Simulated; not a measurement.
# CdCl2 (model structure) sheet: optical absorption

A sheet has no bulk dielectric constant, so the results for CdCl2 (model structure) are given per area. The structure is a model built here, which may or may not match a known phase.

Program: an electronic-structure code. Level of theory: DFT, PBE, plane-wave PAW, default files, scalar-relativistic, independent-particle optical response without local fields. Results are calculated unless marked as measured.

### Step 1. The structure

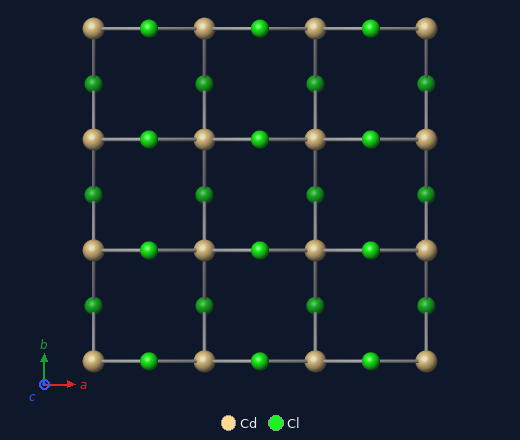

Start, viewed from above; cadmium orange, chlorine green. 3×3×1 cells are drawn. Some periodic images of atoms are drawn too.

The cell holds 3 atoms: 1 Cd and 2 Cl. Cell: a = 3.925 Å, b = 3.925 Å, c = 29.459 Å, α = 90.0°, β = 90.0°, γ = 90.0°. All Zn replaced by Cd in a single layer of ZnCl2. Vacuum lies along c. The height across the vacuum is the one that the program set for its solve, not the one typed.

### Step 2. Relaxation

The structure was built or cut out here, so it is relaxed before any spectrum is computed.

This step: DFT, PBE, plane-wave PAW, default files, scalar-relativistic, relaxation.

Input file input.yaml:

```yaml
crystal:
  lattice:
    - [3.92472393, 0.0, 0.0]
    - [0.0, 3.92472393, 0.0]
    - [0.0, 0.0, 18.6675]
  atoms:
    - { symbol: Cd, position: [0.0, 0.0, 0.5] }
    - { symbol: Cl, position: [0.5, 0.0, 0.57578716] }
    - { symbol: Cl, position: [0.0, 0.5, 0.42421284] }
  periodic: [true, true, false]
kpoints:
  mp_grid: { grid: [6, 6, 1] }
scf:
  occupations: { method: fermi_dirac, width: 0.05 }
hamiltonian:
  xc: pbe
  pseudopotentials: { kind: paw }
output:
  forces: true
  stress: true
relax:
  f_tol: 0.02
  max_steps: 50
  cell: {}
```

Command:

```sh
$ dft run input.yaml --threads 4 --pin off --max-ram 8192MiB --backend cpu --events-out ev --progress --plain --runs-dir out
```

Numbers of over 12 decimals in the logs are rounded to 6 here.

What it wrote:

```text
Warning: crystal.periodic: the lattice vector that does not repeat stood 0.000° off the slab's normal, 18.668 Å along it as the deck builds it. The run solves the slab on a vector along the normal, 29.459 Å long, with every atom where it was (on the deck's vector they left 15.84 Å outside them, and the widest stretch free of ions among them is 1.41 Å). A fractional position that the run reports is one of the run's ce [...]
crystal.periodic: the lattice vector that does not repeat stood 0.000° off the slab's normal, 18.668 Å along it as the deck builds it. The run solves the slab on a vector along the normal, 29.459 Å long, with every atom where it was (on the deck's vector they left 15.84 Å outside them, and the widest stretch free of ions among them is 1.41 Å). A fractional position that the run reports is one of the run's cell, which [...]
Engine: dft, x86_64-unknown-linux-gnu
Pseudopotentials: kind: paw
Pseudopotential: Cd, paw, valence charge 20, recommended cutoff 420 eV (normal), Cd.paw
Pseudopotential: Cl, paw, valence charge 7, recommended cutoff 420 eV (normal), Cl.paw
Functional definition: PBE
  parameter kappa = 0.804
  parameter beta = 0.066725
  exchange = pbe_x(kappa = kappa, mu = beta*pi^2/3)
  correlation = pbe_c(beta = beta)
Crystal: 3 atoms, lattice volume = 453.771 Å³
Basis set: ecut = 420 eV, 8963 PW (Γ), exchange–correlation on 54×54×400 points (8 copies of the dense FFT grid, shifted against one another)
Bands: 21, of which v1, the nominal top of the filled ones, is band 17 counted from 1 (16 counted from 0)
Symmetry: 8 space group operations
Space group: P-4m2 (ITA 115), of the structure as read, at distance tolerance 7.7e-5 Å
k-points: 10 of 36
Non-local potential: Cd, projectors of the file, l = 0: 3, l = 1: 2, l = 2: 2, l = 3: 1
Non-local potential: Cl, projectors of the file, l = 0: 2, l = 1: 2, l = 2: 2
PAW form: soft (Blöchl's): semilocal exchange-correlation on the pseudo side does not see the compensation charge
PAW one-centre angular grid: Cd, 590 points (default); XC on 64 Gauss nodes
PAW one-centre angular grid: Cl, 110 points (default); XC on 64 Gauss nodes
Initial density: superposition of atomic densities (neutral atoms: chi_scale 0, normalization atom), corrected by the library's trained network
Initial wavefunctions: pseudopotential atomic-orbital guess
Functional: x = pbe(κ = 0.804, μ = 0.219515), c = pbe(β = 0.066725)
SCF iter   1: F=—  HF=-10416.495396 eV  |F-HF|=—  |Δ(HF+E_count)|=         —  Δρ=3.71e-4  dr2=1.79e-3  ethr=1.77e-3  ⟨swp⟩=12.7  Hψ=1631  notcnv=0
preconditioner: auto → Resta (q_TF=auto, 1.771 Å⁻¹)  ε∞=1.5  [insulator: Δε(μ)=3.976 eV  Ē_g=12.382 eV  σ=0.050 eV  W_gap=1.00  n_scr=44 (ndim 8)  ℏωp=8.9 eV  f_vac=0.797  D(μ)=0.00/eV (n_scr^D=0)  ε∞_Penn≈1.5  vacuum switching on, ρ_ref=1.1e-2 e/Å³]
SCF iter   2: F=—  HF=-10416.497549 eV  |F-HF|=—  |Δ(HF+E_count)|=   2.15e-3  Δρ=2.53e-4  dr2=5.77e-4  ethr=5.26e-6  ⟨swp⟩=3.4  Hψ=621  notcnv=0
SCF iter   3: F=—  HF=-10416.497699 eV  |F-HF|=—  |Δ(HF+E_count)|=   1.50e-4  Δρ=9.49e-5  dr2=6.88e-5  ethr=1.70e-6  ⟨swp⟩=2.1  Hψ=315  notcnv=0
SCF iter   4: F=—  HF=-10416.498104 eV  |F-HF|=—  |Δ(HF+E_count)|=   4.04e-4  Δρ=4.27e-5  dr2=1.01e-5  ethr=2.02e-7  ⟨swp⟩=3.0  Hψ=445  notcnv=0
SCF iter   5: F=—  HF=-10416.498112 eV  |F-HF|=—  |Δ(HF+E_count)|=   8.48e-6  Δρ=1.23e-5  dr2=1.49e-6  ethr=2.98e-8  ⟨swp⟩=2.6  Hψ=410  notcnv=0
SCF iter   6: F=-10416.498112 eV  HF=-10416.498112 eV  |F-HF|=4.07e-8  |Δ(HF+E_count)|=   1.95e-7  Δρ=3.64e-6  dr2=5.92e-8  ethr=2.94e-10  ⟨swp⟩=5.1  Hψ=1138  notcnv=0
SCF 1 converged in 6 iterations: F = -10416.498112 eV  dr2 = 5.92e-8
  greatest PAW one-centre occupation: 1.000 electrons in one spin orbital (limit 2), on the Cd atom at site 0 (counted from 0), in its partial waves of l = 0
relax step   1: F+E_penalty+E_count = -10416.49811192 eV  Δ(F+E_penalty+E_count) = +0.000e0 eV  max|allowed force component| = 8.315e-1 eV/Å  Δτ_max = 0.0000 Å  P = +2.542 N/m  Ω = 453.771 Å³  fix = [c, alpha, beta]  reactions: c +0.000 N/m  (6 SCF iters, dr2 threshold 1.00e-7 eV, accepted)
Crystal: 3 atoms, lattice volume = 462.767 Å³
Basis set: ecut = 420 eV, 9099 PW (Γ), exchange–correlation on 54×54×400 points (8 copies of the dense FFT grid, shifted against one another)
Initial density: handed on by an earlier stage of this run
Initial wavefunctions: those handed on with the density
iter 1 solved again at ethr=5.88e-5 eV; its pass at ethr=3.10e-3 eV (dr2=2.00e-2 eV) is discarded
SCF iter   1: F=—  HF=-10416.616748 eV  |F-HF|=—  |Δ(HF+E_count)|=         —  Δρ=1.66e-3  dr2=2.04e-2  ethr=5.88e-5  ⟨swp⟩=2.0  Hψ=1464  notcnv=0
preconditioner: auto → Resta (q_TF=auto, 1.766 Å⁻¹)  ε∞=1.5  [insulator: Δε(μ)=3.718 eV  Ē_g=12.025 eV  σ=0.050 eV  W_gap=1.00  n_scr=44 (ndim 8)  ℏωp=8.8 eV  f_vac=0.793  D(μ)=0.00/eV (n_scr^D=0)  ε∞_Penn≈1.5  vacuum switching on, ρ_ref=1.0e-2 e/Å³]
SCF iter   2: F=—  HF=-10416.611353 eV  |F-HF|=—  |Δ(HF+E_count)|=   5.39e-3  Δρ=7.91e-4  dr2=1.44e-3  ethr=5.88e-5  ⟨swp⟩=2.3  Hψ=308  notcnv=0
SCF iter   3: F=—  HF=-10416.611169 eV  |F-HF|=—  |Δ(HF+E_count)|=   1.84e-4  Δρ=3.36e-4  dr2=2.69e-4  ethr=4.25e-6  ⟨swp⟩=2.7  Hψ=370  notcnv=0
SCF iter   4: F=—  HF=-10416.611287 eV  |F-HF|=—  |Δ(HF+E_count)|=   1.18e-4  Δρ=6.07e-5  dr2=1.07e-5  ethr=7.92e-7  ⟨swp⟩=2.2  Hψ=331  notcnv=0
SCF iter   5: F=—  HF=-10416.611291 eV  |F-HF|=—  |Δ(HF+E_count)|=   3.65e-6  Δρ=1.63e-5  dr2=7.54e-7  ethr=3.15e-8  ⟨swp⟩=3.2  Hψ=432  notcnv=0
SCF iter   6: F=-10416.611291 eV  HF=-10416.611291 eV  |F-HF|=1.99e-8  |Δ(HF+E_count)|=   4.36e-7  Δρ=3.90e-6  dr2=4.61e-8  ethr=8.82e-10  ⟨swp⟩=6.0  Hψ=878  notcnv=0
SCF 2 converged in 6 iterations: F = -10416.611291 eV  dr2 = 4.61e-8
relax step   2: F+E_penalty+E_count = -10416.61129107 eV  Δ(F+E_penalty+E_count) = -1.132e-1 eV  max|allowed force component| = 4.606e-2 eV/Å  Δτ_max = 0.1003 Å  P = +0.542 N/m  Ω = 462.767 Å³  energy of the carried Pulay correction = -2.534e-4 eV  fix = [c, alpha, beta]  reactions: c +0.000 N/m  (6 SCF iters, dr2 threshold 3.00e-7 eV, accepted)
Crystal: 3 atoms, lattice volume = 468.809 Å³
Basis set: ecut = 420 eV, 9179 PW (Γ), exchange–correlation on 54×54×400 points (8 copies of the dense FFT grid, shifted against one another)
iter 1 solved again at ethr=3.41e-7 eV; its pass at ethr=3.10e-3 eV (dr2=1.16e-4 eV) is discarded
SCF iter   1: F=—  HF=-10416.616449 eV  |F-HF|=—  |Δ(HF+E_count)|=         —  Δρ=1.57e-4  dr2=1.52e-4  ethr=3.41e-7  ⟨swp⟩=4.4  Hψ=1609  notcnv=0
preconditioner: auto → Resta (q_TF=auto, 1.762 Å⁻¹)  ε∞=1.5  [insulator: Δε(μ)=3.648 eV  Ē_g=12.025 eV  σ=0.050 eV  W_gap=1.00  n_scr=44 (ndim 8)  ℏωp=8.7 eV  f_vac=0.793  D(μ)=0.00/eV (n_scr^D=0)  ε∞_Penn≈1.5  vacuum switching on, ρ_ref=1.0e-2 e/Å³]
SCF iter   2: F=—  HF=-10416.616451 eV  |F-HF|=—  |Δ(HF+E_count)|=   2.07e-6  Δρ=7.74e-5  dr2=2.70e-5  ethr=3.41e-7  ⟨swp⟩=2.0  Hψ=263  notcnv=0
SCF iter   3: F=—  HF=-10416.616456 eV  |F-HF|=—  |Δ(HF+E_count)|=   5.72e-6  Δρ=2.79e-5  dr2=5.17e-6  ethr=7.93e-8  ⟨swp⟩=2.4  Hψ=333  notcnv=0
SCF iter   4: F=-10416.616457 eV  HF=-10416.616457 eV  |F-HF|=5.23e-8  |Δ(HF+E_count)|=   3.29e-7  Δρ=8.07e-6  dr2=2.32e-7  ethr=8.82e-10  ⟨swp⟩=5.0  Hψ=1107  notcnv=0
SCF 3 converged in 4 iterations: F = -10416.616457 eV  dr2 = 2.32e-7
relax step   3: F+E_penalty+E_count = -10416.61645669 eV  Δ(F+E_penalty+E_count) = -5.166e-3 eV  max|allowed force component| = 1.100e-2 eV/Å  Δτ_max = 0.0036 Å  P = +0.312 N/m  Ω = 468.809 Å³  energy of the carried Pulay correction = -4.208e-4 eV  fix = [c, alpha, beta]  reactions: c +0.000 N/m  (4 SCF iters, dr2 threshold 3.00e-7 eV, accepted)
[...]
relax step   4: F+E_penalty+E_count = -10416.62222037 eV  Δ(F+E_penalty+E_count) = -5.764e-3 eV  max|allowed force component| = 4.986e-2 eV/Å  Δτ_max = 0.0258 Å  P = -0.015 N/m  Ω = 483.610 Å³  energy of the carried Pulay correction = -8.218e-4 eV  fix = [c, alpha, beta]  reactions: c -0.000 N/m  (6 SCF iters, dr2 threshold 1.48e-7 eV, accepted)
[...]
relax step   5: F+E_penalty+E_count = -10416.62297505 eV  Δ(F+E_penalty+E_count) = -7.547e-4 eV  max|allowed force component| = 2.612e-2 eV/Å  Δτ_max = 0.0153 Å  P = -0.040 N/m  Ω = 488.448 Å³  energy of the carried Pulay correction = -9.502e-4 eV  fix = [c, alpha, beta]  reactions: c -0.000 N/m  (5 SCF iters, dr2 threshold 1.55e-7 eV, accepted)
[...]
relax step   6: F+E_penalty+E_count = -10416.62310358 eV  Δ(F+E_penalty+E_count) = -1.285e-4 eV  max|allowed force component| = 9.264e-4 eV/Å  Δτ_max = 0.0067 Å  P = +0.008 N/m  Ω = 489.140 Å³  energy of the carried Pulay correction = -9.685e-4 eV  fix = [c, alpha, beta]  reactions: c +0.000 N/m  (5 SCF iters, dr2 threshold 4.27e-8 eV, accepted)
Basis set: ecut = 420 eV, 9611 PW (Γ), exchange–correlation on 60×60×400 points (8 copies of the dense FFT grid, shifted against one another)
Initial wavefunctions: pseudopotential atomic-orbital guess (no wavefunctions were taken with the density)
iter 1 solved again at ethr=5.65e-6 eV; its pass at ethr=3.10e-3 eV (dr2=1.92e-3 eV) is discarded
SCF iter   1: F=—  HF=-10416.623819 eV  |F-HF|=—  |Δ(HF+E_count)|=         —  Δρ=5.21e-5  dr2=2.23e-6  ethr=5.65e-6  ⟨swp⟩=4.0  Hψ=2190  notcnv=0
eigensolver tolerance schedule: the retry pair's looser diagonalisation over-reported the residual by 861.40 of it (diagonalisation noise at an unbounded share of the residual, at the tolerance the schedule requests for it); recorded, not acted on — ethr = c·dr2/N_el stays at c = 1.0e-1
preconditioner: auto → Resta (q_TF=auto, 1.749 Å⁻¹)  ε∞=1.5  [insulator: Δε(μ)=3.645 eV  Ē_g=11.988 eV  σ=0.050 eV  W_gap=1.00  n_scr=44 (ndim 8)  ℏωp=8.6 eV  f_vac=0.797  D(μ)=0.00/eV (n_scr^D=0)  ε∞_Penn≈1.5  vacuum switching on, ρ_ref=1.0e-2 e/Å³]
SCF iter   2: F=—  HF=-10416.623923 eV  |F-HF|=—  |Δ(HF+E_count)|=   1.04e-4  Δρ=2.33e-5  dr2=5.36e-7  ethr=6.55e-9  ⟨swp⟩=3.6  Hψ=521  notcnv=0
SCF iter   3: F=—  HF=-10416.623948 eV  |F-HF|=—  |Δ(HF+E_count)|=   2.44e-5  Δρ=6.66e-6  dr2=6.84e-8  ethr=1.58e-9  ⟨swp⟩=2.1  Hψ=301  notcnv=0
SCF iter   4: F=—  HF=-10416.623951 eV  |F-HF|=—  |Δ(HF+E_count)|=   3.16e-6  Δρ=1.20e-6  dr2=3.77e-9  ethr=2.01e-10  ⟨swp⟩=2.8  Hψ=397  notcnv=0
SCF iter   5: F=—  HF=-10416.623951 eV  |F-HF|=—  |Δ(HF+E_count)|=   1.69e-7  Δρ=3.74e-7  dr2=2.04e-10  ethr=1.11e-11  ⟨swp⟩=3.2  Hψ=400  notcnv=0
SCF iter   6: F=-10416.623951 eV  HF=-10416.623951 eV  |F-HF|=1.04e-9  |Δ(HF+E_count)|=   3.93e-8  Δρ=6.30e-8  dr2=1.70e-11  ethr=1.00e-12  ⟨swp⟩=6.5  Hψ=1346  notcnv=0
SCF 7 converged in 6 iterations: F = -10416.623951 eV  dr2 = 1.70e-11
relax step   7: F+E_penalty+E_count = -10416.62395107 eV  Δ(F+E_penalty+E_count) = -8.475e-4 eV  max|allowed force component| = 8.621e-4 eV/Å  Δτ_max = 0.0000 Å  P = +0.004 N/m  Ω = 489.140 Å³  fix = [c, alpha, beta]  reactions: c +0.000 N/m  stress off target by 4.50e-3 N/m on what of the cell is left free  SCF on the basis re-selected at this cell (its energy is not comparable with the rows above)  (6 SCF iters)
basis re-selected at this cell: Δ(F+E_penalty+E_count) = -8.475e-4 eV, ΔP = -0.003 N/m vs the last step (what re-selecting the basis moved, of the pressure what is left beyond the Pulay correction that the steps carried, after the strain that the cell walked since its last selection, with what the two solves' SCF thresholds leave and, on support functions, any second-order correction that the steps lacked; it is no measure of the basis error at this ecutwfc). The dense FFT grid was sized anew with the basis: this SCF ran on 30×30×200 points, the steps before it on 27×27×200, so part of this shift can come from that change (see relax.cell in the input reference). [rest of the remark cut]
SCF converged after 6 iterations
Free energy (F): -10416.623951 eV
Harris-Foulkes:  -10416.623951 eV  (|F-HF|=1.04e-9)
Internal energy: -10416.623951 eV  (E = F + TS)
E sigma→0 (E₀):  -10416.623951 eV
Fermi energy:    -6.083453 eV
--- Per-component energies (eV) ---
  E_band       = -964.095572
  E_kinetic    = 824.953004
  E_local      = -43499.176951  (includes V_loc(G=0)·N_el)
  E_nonlocal   = 91.934936
  E_hartree    = 21308.705830
  E_xc         = -389.204714
  E_vxc        = -463.192691  (∫ρ·V_xc dr)
  E_paw        = -5403.217174  (= ΣΔE_a)
  E_vpaw       = -536.025758  (= ΣTr[D̂ρ^β])
  E_aug_tail   = 0.000195  (compensation charges beyond the density's cutoff)
  E_ewald      = 16649.380924
  E_smearing   = -0.000000  (= −TS)
  E_closure    = -0.000000  (closes the sum)
  Σ components = -10416.623951   (vs F -10416.623951, Δ=0.00e0)
--- Forces (eV/Å), atoms counted from 1 ---
  atom   1  Cd    -0.00000000    -0.00000000    -0.00000000
  atom   2  Cl     0.00000000     0.00000000     0.00086212
  atom   3  Cl     0.00000000     0.00000000    -0.00086212
  max |Σ_I F_I| component: 4.91e-17 eV/Å
--- 2D stress c σ (N/m, compression-positive) ---
        0.004497      -0.000000      -0.000000
       -0.000000       0.004497       0.000000
       -0.000000       0.000000       0.000000
  P = ½ c Tr σ = 0.0045 N/m
--- Relaxed structure (6 steps of the walk, 6 accepted, 1 SCFs on fresh bases) ---
  F+E_penalty+E_count = -10416.62395107 eV   max|allowed force component| = 8.621e-4 eV/Å   (the final SCF, on the basis selected at the relaxed cell)
  cell:  # Å, volume = 489.1405 Å³
    - [4.074812, 0, 0]
    - [0, 4.074812, 0.0]
    - [0, 0.0, 29.4590272372]
  atoms:
    - { symbol: Cd, position: [0, 0, 0.316838] }
    - { symbol: Cl, position: [0.5, 0, 0.366519] }
    - { symbol: Cl, position: [0, 0.5, 0.267157] }
```

It took 9.5 s on 4 threads of Intel Xeon Platinum 8488C (Sapphire Rapids), shared host; peak memory 0.75 GiB; 35 s of CPU time.

With the open boundary the program solves in a cell lengthened to 29.5 Å along the normal; volumes below are of that cell.

The steps of the relaxation:

```
step  energy less that of the first step (eV)  largest force component (eV/Å)  volume (Å³)
   1                                   0.0000                          0.8315       453.77
   2                                  -0.1132                          0.0461       462.77
   3                                  -0.1183                          0.0110       468.81
   4                                  -0.1241                          0.0499       483.61
   5                                  -0.1249                          0.0261       488.45
   6                                  -0.1250                          0.0009       489.14
  7*                                  -0.1258                          0.0009       489.14
```

Relaxation steps marked * repeat the geometry before them on a plane-wave basis chosen anew for their cell, so energy and pressure can jump there.

Forces are held to the 8 operations that the run works with; a distortion that breaks them can't arise in this run.

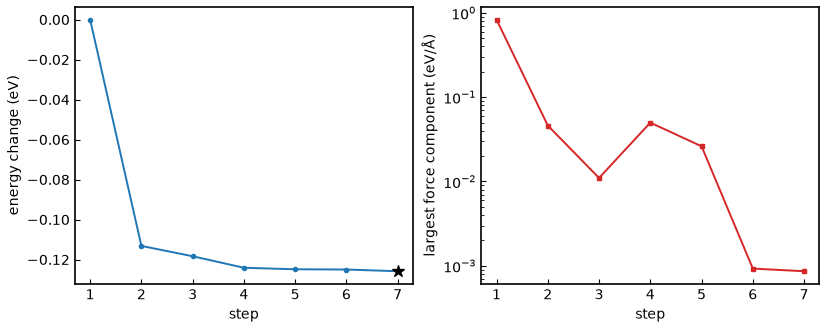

Energy and largest force along the relaxation. Stars mark steps on a basis chosen anew.

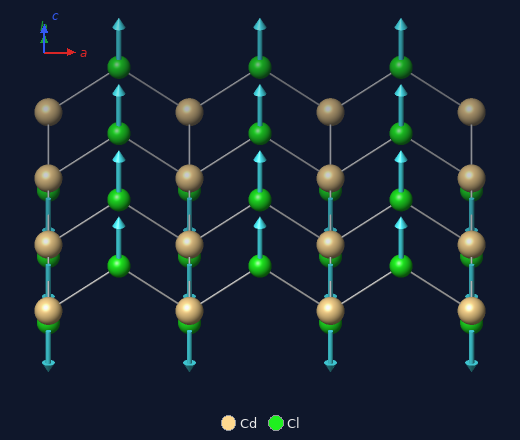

Displacements in the relaxation, exaggerated, measured against the changing cell; the longest in the cell stands for 0.05 Å. 3×3×1 cells are drawn. Some periodic images of atoms are drawn too.

```
cell as run  before  after  change
      a (Å)   3.925  4.075  +3.8 %
      b (Å)   3.925  4.075  +3.8 %
```

The atoms that moved most (Å, along periodic axes as changes of fractional coordinates times the final cell, across vacuum about the mean position):

```
atom     dx     dy      dz  length
 Cl3  0.000  0.000  -0.049   0.049
 Cl2  0.000  0.000   0.049   0.049
```

Final coordinates:

```cif
data_structure
_symmetry_space_group_name_H-M 'P 1'
_symmetry_Int_Tables_number 1
_cell_length_a 4.0748
_cell_length_b 4.0748
_cell_length_c 29.4590
_cell_angle_alpha 90.000
_cell_angle_beta 90.000
_cell_angle_gamma 90.000
_cell_volume 489.14
loop_
_atom_site_label
_atom_site_type_symbol
_atom_site_fract_x
_atom_site_fract_y
_atom_site_fract_z
_atom_site_occupancy
Cd1 Cd 0.00000 0.00000 0.31684 1
Cl2 Cl 0.50000 0.00000 0.36652 1
Cl3 Cl 0.00000 0.50000 0.26716 1
```

The relaxation ends with a largest force component of 8.6e-4 eV/Å.

(Continued in part 2 of 2.)

[Logs are printed without paths, hosts, clocks, repeated set-up lines and the standing remarks that a program may print on its own settings, such as how far it seeks lower states.]

[Hosts, paths, dates, database ids (printed as entryN), source tags and the programs' standing remarks are cut or masked in the printed files.]
